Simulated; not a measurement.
**Run report: YTl, single-point calculation**

- system: YTl (2 atoms in the cell)
- method: DFT, PBEsol, PAW with the program's default frozen-core files, scalar-relativistic; levels and slopes on a fine mesh, independent-particle optical spectra, no spin polarisation

The structure derives from an entry of the Crystallography Open Database. It belongs to a series of runs on one base structure; here: PAW files in place of LAPW. Figures and captions count atoms from 1; the log counts them from 0 in places.

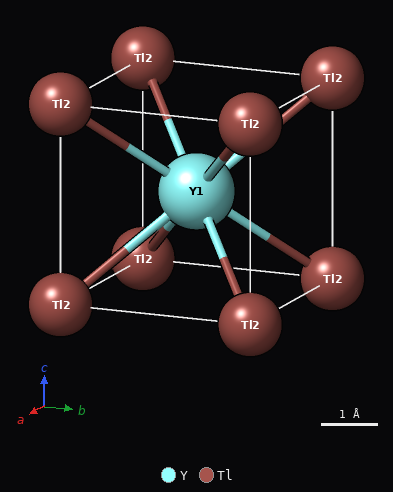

Figure 1. The structure as given in the input (ball-and-stick view of the cell of the calculation, seen slightly off an axis; atoms are numbered from 1 in the order of the input). Near neighbours in the crystal (not all of them lie inside the picture): Y has 8 Tl at 3.24 Å; Tl has 8 Y at 3.24 Å.

## Input file
```yaml
crystal:
  lattice:
    - [3.73813454967, 0.0, 0.0]
    - [0.0, 3.73813454967, 0.0]
    - [0.0, 0.0, 3.73813454967]
  atoms:
    - { symbol: "Y", position: [0.5, 0.5, 0.5] }
    - { symbol: Tl, position: [0.0, 0.0, 0.0] }
kpoints:
  mp_grid: { grid: [10, 10, 10] }
scf:
  occupations: { method: fermi_dirac, width: 0.05 }
hamiltonian:
  xc: pbesol
  pseudopotentials: { kind: paw }
output:
  forces: true
  stress: true
  eigenvalues: true
  eigenstates:
    nscf_kmesh: { grid: [16, 16, 16] }
    de_dk: true
    e_range: [-14, 14]
  optics:
    e_range: [0, 20]
    de: 0.2
    sigma: 0.2
    bands: { spectra_wanted_up_to: 20 }
    nscf_kmesh: { grid: [16, 16, 16] }
    drude_damping: 0.2
checkpoint:
  write: ck
  write_wavefunctions: false
```

Machine: 1 thread of Intel Xeon (Sapphire Rapids), 64 GiB of memory available, shared host.

Command:
```bash
dft run input.yaml --threads 1 --pin off --max-ram 3072MiB --backend cpu --events-out ev --progress --plain --runs-dir out
```

## Output
```
Engine: dft, x86_64-unknown-linux-gnu
Pseudopotentials: kind: paw
Pseudopotential: Y, paw, valence charge 11, recommended cutoff 420 eV (normal), Y.paw
Pseudopotential: Tl, paw, valence charge 13, recommended cutoff 420 eV (normal), Tl.paw
Functional definition: PBEsol
  exchange = pbesol_x
  correlation = pbesol_c
Crystal: 2 atoms, lattice volume = 52.235 Å³
Basis set: ecut = 420 eV, 1021 PW (Γ), exchange–correlation on 50×50×50 points (8 copies of the dense FFT grid, shifted against one another)
Bands: 16, of which v1, the nominal top of the filled ones, is band 12 counted from 1 (11 counted from 0)
Symmetry: 48 space group operations
Space group: Pm-3m (ITA 221), of the structure as read, at distance tolerance 3.7e-5 Å
k-points: 56 of 1000
Non-local potential: Y, projectors of the file, l = 0: 3, l = 1: 2, l = 2: 2, l = 3: 1
Non-local potential: Tl, projectors of the file, l = 0: 2, l = 1: 2, l = 2: 2, l = 3: 1
PAW form: soft (Blöchl's): semilocal exchange-correlation on the pseudo side does not see the compensation charge
PAW frozen core: Y, regenerated for the run's functional, and the local potential with it (the file was generated under x = pbe(κ = 0.804, μ = 0.2195149727645171), c = pbe(β = 0.06672455060314922))
PAW frozen core: Tl, regenerated for the run's functional, and the local potential with it (the file was generated under x = pbe(κ = 0.804, μ = 0.2195149727645171), c = pbe(β = 0.06672455060314922))
PAW one-centre angular grid: Y, 590 points (default); XC on 64 Gauss nodes
PAW one-centre angular grid: Tl, 590 points (default); XC on 64 Gauss nodes
Initial density: superposition of atomic densities (neutral atoms: chi_scale 0, normalization atom), corrected by the library's trained network
Initial wavefunctions: pseudopotential atomic-orbital guess
Functional: x = pbesol(κ = 0.804, μ = 0.12345679012345678), c = pbesol(β = 0.046)
SCF iter   1: F=—  HF=-15091.681762 eV  |F-HF|=—  |Δ(HF+E_count)|=         —  Δρ=2.95e-3  dr2=8.06e-3  ethr=1.77e-3  ⟨swp⟩=5.8  Hψ=4112  notcnv=0
preconditioner: auto → Kerker (q_TF=auto, 2.397 Å⁻¹)  [metal: Δε(μ)=0.037 eV  Ē_g=14.471 eV  σ=0.050 eV  W_gap=0.18  n_scr=18 (ndim 8)  ℏωp=24.1 eV  f_vac=0.000  D(μ)=1.61/eV (n_scr^D=6)]
SCF iter   2: F=—  HF=-15091.678973 eV  |F-HF|=—  |Δ(HF+E_count)|=   2.79e-3  Δρ=1.24e-3  dr2=1.79e-3  ethr=3.36e-5  ⟨swp⟩=2.6  Hψ=1809  notcnv=0
SCF iter   3: F=—  HF=-15091.678479 eV  |F-HF|=—  |Δ(HF+E_count)|=   4.94e-4  Δρ=2.79e-4  dr2=5.38e-5  ethr=7.47e-6  ⟨swp⟩=2.6  Hψ=1404  notcnv=0
SCF iter   4: F=—  HF=-15091.678480 eV  |F-HF|=—  |Δ(HF+E_count)|=   1.51e-6  Δρ=7.14e-5  dr2=2.61e-6  ethr=2.24e-7  ⟨swp⟩=2.2  Hψ=1099  notcnv=0
SCF iter   5: F=—  HF=-15091.678473 eV  |F-HF|=—  |Δ(HF+E_count)|=   7.61e-6  Δρ=1.72e-5  dr2=9.84e-8  ethr=1.09e-8  ⟨swp⟩=2.3  Hψ=1176  notcnv=0
SCF iter   6: F=—  HF=-15091.678473 eV  |F-HF|=—  |Δ(HF+E_count)|=   4.31e-8  Δρ=3.48e-6  dr2=5.25e-9  ethr=4.10e-10  ⟨swp⟩=2.8  Hψ=1464  notcnv=0
SCF iter   7: F=—  HF=-15091.678473 eV  |F-HF|=—  |Δ(HF+E_count)|=  6.55e-10  Δρ=8.28e-7  dr2=5.39e-10  ethr=2.19e-11  ⟨swp⟩=2.2  Hψ=1568  notcnv=0
SCF iter   8: F=-15091.678473 eV  HF=-15091.678473 eV  |F-HF|=5.46e-12  |Δ(HF+E_count)|=  7.82e-11  Δρ=1.07e-7  dr2=5.34e-12  ethr=1.00e-12  ⟨swp⟩=4.0  Hψ=4140  notcnv=0
SCF 1 converged in 8 iterations: F = -15091.678473 eV  dr2 = 5.34e-12
  greatest PAW one-centre occupation: 0.992 electrons in one spin orbital (limit 2), on the Y atom at site 0 (counted from 0), in its partial waves of l = 0
NSCF: frozen V_eff on 165 k-points
Optics k sum: 0 of 165 k-points
Optics k sum: 9 of 165 k-points
Optics k sum: 17 of 165 k-points
Optics k sum: 25 of 165 k-points
Optics k sum: 33 of 165 k-points
Optics k sum: 42 of 165 k-points
Optics k sum: 50 of 165 k-points
Optics k sum: 58 of 165 k-points
Optics k sum: 66 of 165 k-points
Optics k sum: 75 of 165 k-points
Optics k sum: 83 of 165 k-points
Optics k sum: 91 of 165 k-points
Optics k sum: 99 of 165 k-points
Optics k sum: 108 of 165 k-points
Optics k sum: 116 of 165 k-points
Optics k sum: 124 of 165 k-points
Optics k sum: 132 of 165 k-points
Optics k sum: 141 of 165 k-points
Optics k sum: 149 of 165 k-points
Optics k sum: 157 of 165 k-points
Optics k sum: 165 of 165 k-points
Optics k sum: 0 of 165 k-points
Optics k sum: 9 of 165 k-points
Optics k sum: 17 of 165 k-points
Optics k sum: 25 of 165 k-points
Optics k sum: 33 of 165 k-points
Optics k sum: 42 of 165 k-points
Optics k sum: 50 of 165 k-points
Optics k sum: 58 of 165 k-points
Optics k sum: 66 of 165 k-points
Optics k sum: 75 of 165 k-points
Optics k sum: 83 of 165 k-points
Optics k sum: 91 of 165 k-points
Optics k sum: 99 of 165 k-points
Optics k sum: 108 of 165 k-points
Optics k sum: 116 of 165 k-points
Optics k sum: 124 of 165 k-points
Optics k sum: 132 of 165 k-points
Optics k sum: 141 of 165 k-points
Optics k sum: 149 of 165 k-points
Optics k sum: 157 of 165 k-points
Optics k sum: 165 of 165 k-points
Optics k sum: 0 of 165 k-points
Optics k sum: 9 of 165 k-points
Optics k sum: 17 of 165 k-points
Optics k sum: 25 of 165 k-points
Optics k sum: 33 of 165 k-points
Optics k sum: 42 of 165 k-points
Optics k sum: 50 of 165 k-points
Optics k sum: 58 of 165 k-points
Optics k sum: 66 of 165 k-points
Optics k sum: 75 of 165 k-points
Optics k sum: 83 of 165 k-points
Optics k sum: 91 of 165 k-points
Optics k sum: 99 of 165 k-points
Optics k sum: 108 of 165 k-points
Optics k sum: 116 of 165 k-points
Optics k sum: 124 of 165 k-points
Optics k sum: 132 of 165 k-points
Optics k sum: 141 of 165 k-points
Optics k sum: 149 of 165 k-points
Optics k sum: 157 of 165 k-points
Optics k sum: 165 of 165 k-points
NSCF: frozen V_eff on 165 k-points
output.optics: what the bands over the 41 summed would add to eps1, eps2 and the energy-loss function is held between a lower and an upper bound (7 Lanczos steps). eps1, eps2 and their loss function (loss_summed_bands) are given on every row as the summed bands alone make them. Along an axis, on a row where the two bounds hold the loss function to about 1 % of the greater of itself and 0.5 % of |1/eps|, its cell (loss_completed) is given, with the completed eps1 and eps2 that it is formed of (a cell that is left empty reads nan in the table and null in the record). The two bounds hold it so along every axis on all 100 rows up to 20.000 eV. The run works to bound the rows up to 20.000 eV and no higher ones: a peak of the loss function over that energy may be left empty with no warning. To have the run work for it, set output.optics.bands.spectra_wanted_up_to to a higher energy. perfect_screening_sum, loss_f_sum_n_eff and, beside carriers, perfect_screening_limit are those of loss_summed_bands: over the bounded function the two sums would run over rows that are not all bounded, and lack what the bands left out lay past the top of the energy grid. Bounded is said of the bands left out alone, which are those that the basis at basis.ecutwfc holds: it says nothing of that cutoff, of the k-point mesh, of what the sum inside its cells errs by (eps2_relative_error), of the factors of all_electron_strengths, nor of how far the SCF is converged. The bands left out are taken at the k-points, and what their mean over the points' cells stands off that by is in neither bound: the run's estimate of it, which the test of a row counts in, is 0.03 % of |eps| at the most among the values given; where the mean stood off by over 0.5 % the points' spread read 0.1 to 3 times that
SCF converged after 8 iterations
Free energy (F): -15091.678473 eV
Harris-Foulkes:  -15091.678473 eV  (|F-HF|=5.46e-12)
Internal energy: -15091.665689 eV  (E = F + TS)
E sigma→0 (E₀):  -15091.672081 eV
Entropy (-TS):   -0.012784 eV (-6.392 meV/atom)
Fermi energy:    12.079597 eV
--- Per-component energies (eV) ---
  E_band       = -68.237933
  E_kinetic    = 641.694199
  E_local      = -1358.704479  (includes V_loc(G=0)·N_el)
  E_nonlocal   = 369.609770
  E_hartree    = 475.915925
  E_xc         = -401.325678
  E_vxc        = -341.818313  (∫ρ·V_xc dr)
  E_paw        = -12792.513739  (= ΣΔE_a)
  E_vpaw       = -330.850953  (= ΣTr[D̂ρ^β])
  E_aug_tail   = 0.000036  (compensation charges beyond the density's cutoff)
  E_ewald      = -2026.528761
  E_core_change = 0.187038  (= ΣΔE_core)
  E_smearing   = -0.012784  (= −TS)
  E_closure    = 0.000000  (closes the sum)
  Σ components = -15091.678473   (vs F -15091.678473, Δ=0.00e0)
--- Forces (eV/Å), atoms counted from 1 ---
  atom   1  Y      0.00000000     0.00000000    -0.00000000
  atom   2  Tl     0.00000000    -0.00000000    -0.00000000
  max |Σ_I F_I| component: 2.24e-30 eV/Å
--- Stress (GPa, compression-positive) ---
       -0.004221      -0.000000       0.000000
       -0.000000      -0.004221      -0.000000
       -0.000000      -0.000000      -0.004221
  P = ⅓ Tr σ = -0.0042 GPa (-0.042 kbar)
--- Band table (eV; the first three rows and the last of 56) ---
  k-point 0: bands = ["-30.8140", "-10.7590", "-10.7590", "-10.7590", "0.3994", "0.3994", "0.6538", "0.6538", "0.6538", "3.0224", "11.9619", "11.9619", "15.2254", "15.2254", "15.2254", "15.6637"]
  k-point 1: bands = ["-30.8126", "-10.7825", "-10.7575", "-10.7575", "0.4037", "0.4275", "0.6484", "0.6484", "0.6560", "3.1510", "11.8067", "11.9730", "14.5102", "14.5102", "14.6565", "15.6521"]
  k-point 2: bands = ["-30.8091", "-10.8433", "-10.7537", "-10.7537", "0.4152", "0.5004", "0.6343", "0.6343", "0.6615", "3.5274", "11.0218", "12.0030", "13.7590", "13.7590", "14.4089", "15.6219"]
  k-point 55: bands = ["-30.7737", "-10.9345", "-10.9345", "-10.9345", "0.5110", "0.5110", "0.5110", "0.8931", "0.8931", "7.8046", "9.5468", "9.5468", "9.5468", "16.4079", "16.4079", "16.4079"]
--- Fermi surface from the table of eigenstates, both spin states counted (twice the sheets' area in a run without spin) ---
  How far the three rows differ hints at the mesh's error and does not bound it.
  reading                E - E_F (eV)   area (Å⁻²)  resistivity times mean free path along x, y, z (Ω·m²), under one mean free path over the surface
  by tetrahedra                0.0043       14.010  2.1822e-15  2.1822e-15  2.1822e-15
  by the states' slopes        0.0011       15.787  1.9364e-15  1.9364e-15  1.9364e-15
  on every second point       -0.0247       10.960  2.7894e-15  2.7894e-15  2.7894e-15
```

## Key numbers

```csv
quantity,value
outcome,converged
space group (tolerance 0.01 Å),Pm-3m (221)
electrons treated,24
free energy,−15091.6785 eV
Fermi energy,12.080 eV
pressure,0.00 GPa
largest force (length of the vector),under 0.001 eV/Å
wall time,73 s
peak memory,1.1 GiB
```

## Notes

The program warns: the optical spectrum is taken on partly filled bands. Spin–orbit coupling is left out, which matters for Tl.
